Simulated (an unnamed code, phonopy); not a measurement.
## AlNi: B_T against temperature, fitted and tested on a withheld row

The database entry behind the starting cell differs from later determinations by our own check (about 0.2 % short), so it need not match the best structure at ambient conditions.

System: AlNi, 1 Al and 1 Ni in the cell, space group Pm-3m. Cell as run: a = 2.862, b = 2.862, c = 2.862 Å, angles 90.0, 90.0, 90.0°, 2 atoms. From the study “AlNi (Pm-3m): a volume series of phonon spectra”.

Method: DFT PBEsol, scalar-relativistic, plane waves, PAW (unnamed code). Settings shared by all rows: cutoff 420 eV. The run has no spin polarisation although the cell holds an element with an open d or f shell; a magnetic state could change the volume and the force constants.

Phonopy-qha, vinet fit of F(V) at each temperature; no electronic free energy.

Results; the value marked ? is withheld:

```tsv
temperature (K)	B_T (GPa)
100	168.95
150	167.55
200	165.95
250	164.26
300	162.50
350	160.71
400	158.89
450	157.03
500	155.14
550	153.23
600	151.29
650	149.32
700	147.32
750	?
800	143.25
850	141.17
```

**Question.** What B_T should the row at temperature = 750 K hold? Fit a suitable law to the other rows.

**Law.** Once most modes are excited, both the growth of the volume and the vibrations' own part of the curvature go almost in proportion to T, so B_T is close to a straight line. Only rows from 300 K up are used. In symbols, B_T = c0 + c1 τ, τ = T/100 K, with B_T in GPa.

**Fit.** Least squares on 11 rows: the means are 5.59091 for τ and 152.714 for the value; the sums about the means are Sxx = 32.4091 and Sxy = -125.739. So c1 = Sxy/Sxx = -3.8797 and c0 = 152.714 − c1 × 5.59091 = 174.405.

```tsv
temperature (K)	τ	computed	fit	computed − fit
300	3	162.50	162.766	-0.266
350	3.5	160.71	160.826	-0.116
400	4	158.89	158.886	0.004
450	4.5	157.03	156.946	0.084
500	5	155.14	155.006	0.133
550	5.5	153.23	153.067	0.163
600	6	151.29	151.127	0.163
650	6.5	149.32	149.187	0.133
700	7	147.32	147.247	0.073
800	8	143.25	143.367	-0.117
850	8.5	141.17	141.428	-0.258
```

The modulus falls by 3.88 GPa for each 100 K, 2.4 % of its value at 300 K.

**Prediction.** At temperature = 750 K, τ = 7.5, so the law predicts 145.307 GPa. The computed value is 145.30 GPa, within one unit of its last digit of the prediction. The row lies between fitted rows, so this is an interpolation. The miss is of the size of the rounding of the printed values.

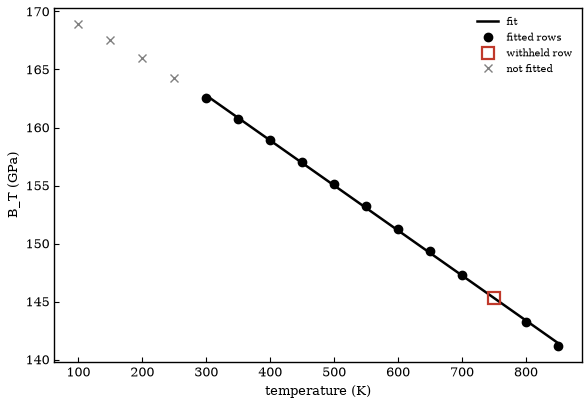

The rows, the fitted law and the withheld row.

Measured cost of this study's runs, whether or not they are used above (unnamed code, PBEsol, AlNi, 2 atoms, cutoff 420 eV), all on 8 threads of Arm Neoverse V1, shared host:

| run | k-mesh | q-mesh | runs | wall time |
| --- | --- | --- | --- | --- |
| SCF | 6×6×6 | – | 1 | 0.85 s |
| cell relaxation | 14×14×14 | – | 1 | 2 s |
| cell relaxation | 16×16×16 | – | 1 | 2.4 s |
| DFPT phonons | 16×16×16 | 4×4×4 | 6 | 2.7 to 2.9 min each |
| SCF | 16×16×16 | – | 5 | 0.65 to 1.2 s each |

[Logs are printed without paths, hosts, clocks, repeated set-up lines and the standing remarks that a program may print on its own settings, such as how far it seeks lower states.]

[Hosts, paths, dates, database ids (printed as entryN), source tags and the programs' standing remarks are cut or masked in the printed files.]

[A step with changed settings may run another functional than the one named; its input shows which.]

[Pressures of single members of a volume series are the stress at the run's cutoff; with an incomplete basis they can lie off −dE/dV of the same runs, and they are not shown converged.]
